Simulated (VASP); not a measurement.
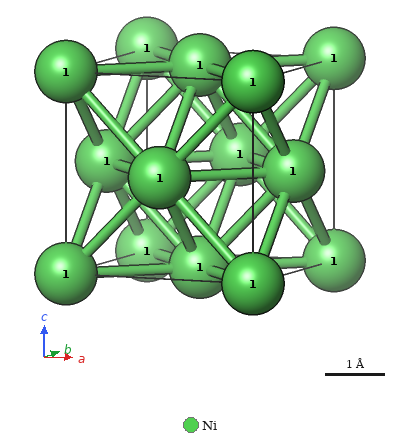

**Figure 1.** The structure as given in the input (ball-and-stick view of the cell 4 times as large as that of the calculation, set on its symmetry axes, seen slightly off an axis; atoms are numbered from 1 in the order of the input). An atom can appear more than once, as a periodic image.

# Geometry relaxation of Ni (part 1 of 3)

System: Ni (1 atom in the cell).
Method: Kohn-Sham DFT of a periodic cell, PBE, VASP PAW PBE potentials, recommended, spin-polarised (VASP 6.6.1).

The structure derives from an entry of the Crystallography Open Database.

INCAR:
```
ALGO = Fast
EDIFF = 1E-7
EDIFFG = -0.002
ENCUT = 250
GGA = PE
IBRION = 2
ISIF = 3
ISMEAR = 0
ISPIN = 2
LASPH = T
LCHARG = F
LMAXMIX = 4
LORBIT = 11
LREAL = F
LWAVE = F
MAGMOM = 0.8
NELM = 120
NSW = 80
PREC = Accurate
SIGMA = 0.1
```

KPOINTS:
```
k-points
0
Gamma
  20 20 20
```

POSCAR:
```
Ni                                      
1.0
    0.0000000000      1.7335095145      1.7335095145
    1.7335095145      0.0000000000      1.7335095145
    1.7335095145      1.7335095145      0.0000000000
  Ni            
     1
Direct
     1.0000000000000000    0.0000000000000000    0.0000000000000000
```

Run on 1 thread of Intel Xeon @ 2.50GHz (Skylake/Cascade Lake), 96 GiB of memory available, shared host.

Launched with:
```bash
cat potpaw_PBE.64/Ni/POTCAR > POTCAR
mpirun -np 1 vasp_std > vasp.out
```

OSZICAR:
```
N       E                     dE             d eps       ncg     rms          rms(c)
DAV:   1     0.938179780982E+01    0.93818E+01   -0.31703E+03 10008   0.782E+02
DAV:   2    -0.635791431277E+01   -0.15740E+02   -0.15040E+02  9370   0.114E+02
DAV:   3    -0.649048382898E+01   -0.13257E+00   -0.13247E+00 10534   0.124E+01
DAV:   4    -0.649110599822E+01   -0.62217E-03   -0.62214E-03 10142   0.794E-01
DAV:   5    -0.649111463143E+01   -0.86332E-05   -0.86332E-05 10124   0.789E-02    0.103E+01
RMM:   6    -0.570000214375E+01    0.79111E+00   -0.43697E+00  9216   0.315E+01    0.529E+00
RMM:   7    -0.545416244313E+01    0.24584E+00   -0.63815E-01  9216   0.124E+01    0.213E+00
RMM:   8    -0.543513035831E+01    0.19032E-01   -0.11520E-02  9390   0.127E+00    0.872E-01
RMM:   9    -0.543359767964E+01    0.15327E-02   -0.12363E-03  9578   0.410E-01    0.221E-01
RMM:  10    -0.543321319291E+01    0.38449E-03   -0.27870E-04  9304   0.243E-01    0.488E-02
RMM:  11    -0.543318578294E+01    0.27410E-04   -0.78469E-05  9396   0.118E-01    0.315E-02
RMM:  12    -0.543318727108E+01   -0.14881E-05   -0.16599E-05  9994   0.337E-02    0.749E-03
RMM:  13    -0.543318740916E+01   -0.13809E-06   -0.14119E-06  9141   0.115E-02    0.191E-03
RMM:  14    -0.543318747423E+01   -0.65061E-07   -0.17817E-07  6718   0.375E-03
   1 F= -.54331875E+01 E0= -.54290075E+01  d E =-.543319E+01  mag=     0.6182
       N       E                     dE             d eps       ncg     rms          rms(c)
DAV:   1    -0.581706723143E+01   -0.38388E+00   -0.64662E+00  9585   0.380E+01    0.530E+00
RMM:   2    -0.551064898113E+01    0.30642E+00   -0.12404E+00  9216   0.169E+01    0.241E+00
RMM:   3    -0.543249760473E+01    0.78151E-01   -0.18015E-01  9216   0.682E+00    0.952E-01
RMM:   4    -0.542296000113E+01    0.95376E-02   -0.21715E-03  9229   0.506E-01    0.399E-01
RMM:   5    -0.542196285061E+01    0.99715E-03   -0.86027E-04  9217   0.443E-01    0.111E-01
RMM:   6    -0.542194134469E+01    0.21506E-04   -0.37774E-04  9291   0.293E-01    0.504E-02
RMM:   7    -0.542194579233E+01   -0.44476E-05   -0.47631E-05  9441   0.562E-02    0.114E-02
RMM:   8    -0.542194552433E+01    0.26799E-06   -0.71930E-06  9706   0.225E-02    0.457E-03
RMM:   9    -0.542194542612E+01    0.98215E-07   -0.73913E-07  8193   0.761E-03
   2 F= -.54219454E+01 E0= -.54180324E+01  d E =0.112420E-01  mag=     0.6130
       N       E                     dE             d eps       ncg     rms          rms(c)
DAV:   1    -0.563745200709E+01   -0.21551E+00   -0.33458E+00  9664   0.281E+01    0.377E+00
RMM:   2    -0.548893944855E+01    0.14851E+00   -0.63636E-01  9216   0.115E+01    0.190E+00
RMM:   3    -0.544075437709E+01    0.48185E-01   -0.95441E-02  9216   0.495E+00    0.711E-01
RMM:   4    -0.543587970475E+01    0.48747E-02   -0.12350E-03  9235   0.378E-01    0.328E-01
RMM:   5    -0.543560573192E+01    0.27397E-03   -0.43249E-04  9219   0.302E-01    0.781E-02
RMM:   6    -0.543557123319E+01    0.34499E-04   -0.10588E-04  9374   0.131E-01    0.323E-02
RMM:   7    -0.543558088532E+01   -0.96521E-05   -0.19857E-05  9443   0.471E-02    0.159E-02
RMM:   8    -0.543558293171E+01   -0.20464E-05   -0.37468E-06  9522   0.193E-02    0.317E-03
RMM:   9    -0.543558313732E+01   -0.20561E-06   -0.58137E-07  7839   0.686E-03    0.846E-04
RMM:  10    -0.543558316907E+01   -0.31748E-07   -0.71529E-08  6200   0.261E-03
   3 F= -.54355832E+01 E0= -.54314835E+01  d E =-.239569E-02  mag=     0.6167
       N       E                     dE             d eps       ncg     rms          rms(c)
DAV:   1    -0.543559651906E+01   -0.13382E-04   -0.22453E-04  9791   0.226E-01    0.307E-02
RMM:   2    -0.543558674702E+01    0.97720E-05   -0.42890E-05  9216   0.960E-02    0.150E-02
RMM:   3    -0.543558367068E+01    0.30763E-05   -0.64848E-06  8951   0.405E-02    0.565E-03
RMM:   4    -0.543558347343E+01    0.19726E-06   -0.78207E-08  6222   0.297E-03    0.259E-03
RMM:   5    -0.543558349868E+01   -0.25256E-07   -0.26293E-08  5342   0.242E-03
   4 F= -.54355835E+01 E0= -.54314854E+01  d E =-.239602E-02  mag=     0.6167
       N       E                     dE             d eps       ncg     rms          rms(c)
DAV:   1    -0.543569416917E+01   -0.11070E-03   -0.18924E-03  9979   0.655E-01    0.898E-02
RMM:   2    -0.543560723843E+01    0.86931E-04   -0.36934E-04  9216   0.281E-01    0.441E-02
RMM:   3    -0.543558067705E+01    0.26561E-04   -0.55710E-05  9168   0.119E-01    0.166E-02
RMM:   4    -0.543557742564E+01    0.32514E-05   -0.65695E-07  8462   0.866E-03    0.753E-03
RMM:   5    -0.543557708563E+01    0.34001E-06   -0.24059E-07  6979   0.720E-03    0.182E-03
RMM:   6    -0.543557715393E+01   -0.68301E-07   -0.69097E-08  5510   0.370E-03
   5 F= -.54355772E+01 E0= -.54314745E+01  d E =0.634475E-05  mag=     0.6168
       N       E                     dE             d eps       ncg     rms          rms(c)
DAV:   1    -0.543566228207E+01   -0.85196E-04   -0.13118E-03  9638   0.545E-01    0.746E-02
RMM:   2    -0.543560359630E+01    0.58686E-04   -0.25478E-04  9216   0.234E-01    0.366E-02
RMM:   3    -0.543558532149E+01    0.18275E-04   -0.38493E-05  9156   0.987E-02    0.137E-02
RMM:   4    -0.543558369647E+01    0.16250E-05   -0.44974E-07  7878   0.717E-03    0.626E-03
RMM:   5    -0.543558368340E+01    0.13064E-07   -0.16446E-07  6659   0.595E-03
   6 F= -.54355837E+01 E0= -.54314847E+01  d E =-.184722E-06  mag=     0.6167
       N       E                     dE             d eps       ncg     rms          rms(c)
DAV:   1    -0.543559229744E+01   -0.86010E-05   -0.14255E-04  9804   0.180E-01    0.254E-02
RMM:   2    -0.543558514443E+01    0.71530E-05   -0.29539E-05  9216   0.796E-02    0.126E-02
RMM:   3    -0.543558299854E+01    0.21459E-05   -0.44620E-06  8846   0.336E-02    0.479E-03
RMM:   4    -0.543558262375E+01    0.37480E-06   -0.51726E-08  5883   0.243E-03    0.212E-03
RMM:   5    -0.543558255487E+01    0.68875E-07   -0.16804E-08  5206   0.193E-03
   7 F= -.54355826E+01 E0= -.54314825E+01  d E =0.943809E-06  mag=     0.6167
       N       E                     dE             d eps       ncg     rms          rms(c)
DAV:   1    -0.543558537207E+01   -0.27483E-05   -0.36934E-05  9772   0.916E-02    0.128E-02
RMM:   2    -0.543558374557E+01    0.16265E-05   -0.74975E-06  9215   0.401E-02    0.631E-03
RMM:   3    -0.543558321564E+01    0.52993E-06   -0.11314E-06  8029   0.169E-02    0.239E-03
RMM:   4    -0.543558321942E+01   -0.37719E-08   -0.12708E-08  4892   0.122E-03
   8 F= -.54355832E+01 E0= -.54314837E+01  d E =0.279267E-06  mag=     0.6167
```

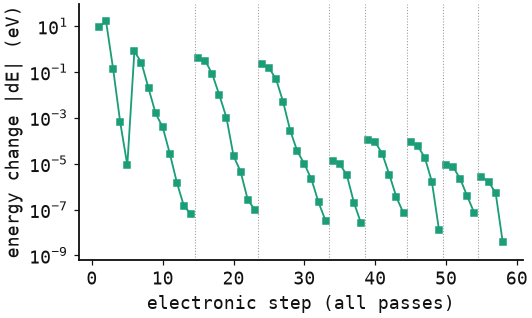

**Figure 2.** Convergence of the self-consistent field: energy change |dE| against the electronic step. Each stretch between dotted lines is the SCF of one geometry step of a relaxation. The 8 ionic steps take 4 to 14 electronic steps each. The density is held fixed in the first few steps, and dE rises again when its update begins.

Parts of OUTCAR:
```
EDIFF = 1E-7
   EDIFFG = -0.002
   ENCUT = 250
   GGA = PE
   IBRION = 2
   ISIF = 3
   ISMEAR = 0
   ISPIN = 2
   LASPH = T
   LORBIT = 11
   LREAL = F
   NELM = 120
   NSW = 80
   PREC = Accurate

 ion  position               nearest neighbor table
   1  0.000  0.000  0.000-

  LATTYP: Found a face centered cubic cell.
 ALAT       =     3.4670190290

  Lattice vectors:

 A1 = (   0.0000000000,   1.7335095145,   1.7335095145)
 A2 = (   1.7335095145,   0.0000000000,   1.7335095145)
 A3 = (   1.7335095145,   1.7335095145,   0.0000000000)

Analysis of symmetry for initial positions (statically):
=====================================================================
 Subroutine PRICEL returns:
 Original cell was already a primitive cell.

 Routine SETGRP: Setting up the symmetry group for a
 face centered cubic supercell.

 Subroutine GETGRP returns: Found 48 space group operations
 (whereof 48 operations were pure point group operations)
 out of a pool of 48 trial point group operations.

The static configuration has the point symmetry O_h .

Analysis of symmetry for dynamics (positions and initial velocities):
=====================================================================
 Subroutine PRICEL returns:
 Original cell was already a primitive cell.

 Routine SETGRP: Setting up the symmetry group for a
 face centered cubic supercell.

 Subroutine GETGRP returns: Found 48 space group operations
 (whereof 48 operations were pure point group operations)
 out of a pool of 48 trial point group operations.

The dynamic configuration has the point symmetry O_h .

Analysis of structural, dynamic, and magnetic symmetry:
=====================================================================
 Subroutine PRICEL returns:
 Original cell was already a primitive cell.

 Routine SETGRP: Setting up the symmetry group for a
 face centered cubic supercell.

 Subroutine GETGRP returns: Found 48 space group operations
 (whereof 48 operations were pure point group operations)
 out of a pool of 48 trial point group operations.

The overall configuration has the point symmetry O_h .

 Subroutine INISYM returns: Found 48 space group operations
 (whereof 48 operations are pure point group operations),
 and found     1 'primitive' translations

----------------------------------------------------------------------------------------

                                     Primitive cell

  volume of cell :      10.4186

  direct lattice vectors                    reciprocal lattice vectors
     0.000000000  1.733509514  1.733509514    -0.288432221  0.288432221  0.288432221
     1.733509514  0.000000000  1.733509514     0.288432221 -0.288432221  0.288432221
     1.733509514  1.733509514  0.000000000     0.288432221  0.288432221 -0.288432221

  length of vectors
     2.451552666  2.451552666  2.451552666     0.499579262  0.499579262  0.499579262

  position of ions in fractional coordinates (direct lattice)
     0.000000000  0.000000000  0.000000000

  ion indices of the primitive-cell ions
   primitive index   ion index
                 1           1

----------------------------------------------------------------------------------------

 KPOINTS: k-points

Automatic generation of k-mesh.
 Grid dimensions read from file:
 generate k-points for:   20   20   20

 Generating k-lattice:

  Cartesian coordinates                     Fractional coordinates (reciprocal lattice)
    -0.014421611  0.014421611  0.014421611     0.050000000  0.000000000  0.000000000
     0.014421611 -0.014421611  0.014421611     0.000000000  0.050000000  0.000000000
     0.014421611  0.014421611 -0.014421611     0.000000000  0.000000000  0.050000000

  Length of vectors
     0.024978963  0.024978963  0.024978963

  Shift w.r.t. Gamma in fractional coordinates (k-lattice)
     0.000000000  0.000000000  0.000000000

 Subroutine IBZKPT returns following result:
 ===========================================

 Found    256 irreducible k-points:

 Following reciprocal coordinates:
            Coordinates               Weight
  0.000000  0.000000  0.000000      1.000000
  0.050000  0.000000  0.000000      8.000000
  0.100000  0.000000  0.000000      8.000000
  0.150000  0.000000  0.000000      8.000000
  0.200000  0.000000  0.000000      8.000000
  0.250000  0.000000  0.000000      8.000000
  0.300000  0.000000  0.000000      8.000000
  0.350000  0.000000  0.000000      8.000000
  0.400000  0.000000  0.000000      8.000000
  0.450000  0.000000  0.000000      8.000000
  0.500000  0.000000  0.000000      4.000000
  0.050000  0.050000  0.000000      6.000000
  0.100000  0.050000  0.000000     24.000000
  0.150000  0.050000  0.000000     24.000000
  0.200000  0.050000  0.000000     24.000000
  0.250000  0.050000  0.000000     24.000000
  0.300000  0.050000  0.000000     24.000000
  0.350000  0.050000  0.000000     24.000000
  0.400000  0.050000  0.000000     24.000000
  0.450000  0.050000  0.000000     24.000000
  0.500000  0.050000  0.000000     24.000000
 -0.450000  0.050000  0.000000     24.000000
 -0.400000  0.050000  0.000000     24.000000
 -0.350000  0.050000  0.000000     24.000000
 [... further k-points ...]
   k-points           NKPTS =    256   k-points in BZ     NKDIM =    256   number of bands    NBANDS=      9
   number of dos      NEDOS =    301   number of ions     NIONS =      1
   total plane-waves  NPLWV =   2744
   dimension x,y,z NGX =    14 NGY =   14 NGZ =   14
   dimension x,y,z NGXF=    28 NGYF=   28 NGZF=   28
   ions per type =               1
   NGX,Y,Z   is equivalent  to a cutoff of   9.49,  9.49,  9.49 a.u.
   NGXF,Y,Z  is equivalent  to a cutoff of  18.99, 18.99, 18.99 a.u.
 SYSTEM =  unknown system
   PREC   = accura    normal or accurate (medium, high low for compatibility)
   ISTART =      0    job   : 0-new  1-cont  2-samecut
   ICHARG =      2    charge: 1-file 2-atom 10-const
   ISPIN  =      2    spin polarized calculation?
   LNONCOLLINEAR =      F non collinear calculations
   LSORBIT =      F    spin-orbit coupling
   LASPH  =      T    aspherical Exc in radial PAW
   ENCUT  =  250.0 eV  18.37 Ry    4.29 a.u.   3.16  3.16  3.16*2*pi/ulx,y,z
   NELM   =    120;   NELMIN=  2; NELMDL= -5     # of ELM steps
   EDIFF  = 0.1E-06   stopping-criterion for ELM
   LREAL  =      F    real-space projection
   EDIFFG = -.2E-02   stopping-criterion for IOM
   NSW    =     80    number of steps for IOM
   IBRION =      2    ionic relax: 0-MD 1-quasi-New 2-CG
   NFREE  =      1    steps in history (QN), initial steepest desc. (CG)
   ISIF   =      3    stress and relaxation
   ISYM   =      2    0-nonsym 1-usesym 2-fastsym
   POTIM  = 0.5000    time-step for ionic-motion
   TEBEG  =    0.0;   TEEND  =   0.0 temperature during run
   PSTRESS=    0.0 pullay stress
   NELECT =      10.0000    total number of electrons
   NUPDOWN=      -1.0000    fix difference up-down
   EMIN   =  10.00;   EMAX   =-10.00  energy-range for DOS
   EFERMI =   0.00;   METHOD = LEGACY
   ISMEAR =     0;   SIGMA  =   0.10  broadening in eV -4-tet -1-fermi 0-gaus
   EFERMI_NEDOS =   21; number of points for ismear=-14 and -15
   IALGO  =     68    algorithm
   IMIX   =      4    mixing-type and parameters
     AMIX     =   0.40;   BMIX     =  1.00
     AMIX_MAG =   1.60;   BMIX_MAG =  1.00
  volume/ion in A,a.u.               =      10.42        70.31
  Fermi-wavevector in a.u.,A,eV,Ry     =   1.614874  3.051669 35.481512  2.607818
  Thomas-Fermi vector in A             =   2.709712
   LORBIT       =     11    0 simple, 1 ext, 2 COOP (PROOUT), +10 PAW based schemes
   GGA     = PE    functional components
   LHFCALC =     F    Hartree Fock is set to
   AEXX    =    0.0000 exact exchange contribution
   IVDW    =     0    specifies the selected vdW correction
   LEPSILON=     F    determine dielectric tensor
   LRPA    =     F    only Hartree local field effects (RPA)
 conjugate gradient relaxation of ions
 spin polarized calculation
 RMM-DIIS sequential band-by-band and
 Gauss-broadening in eV      SIGMA  =   0.10
  energy-cutoff  :      250.00
```

Time and hardware: the PBE cell relaxation behind this took 68 s of wall time on one MPI rank of Intel Xeon Platinum 8259CL (Skylake/Cascade Lake). The machine was shared with other jobs.
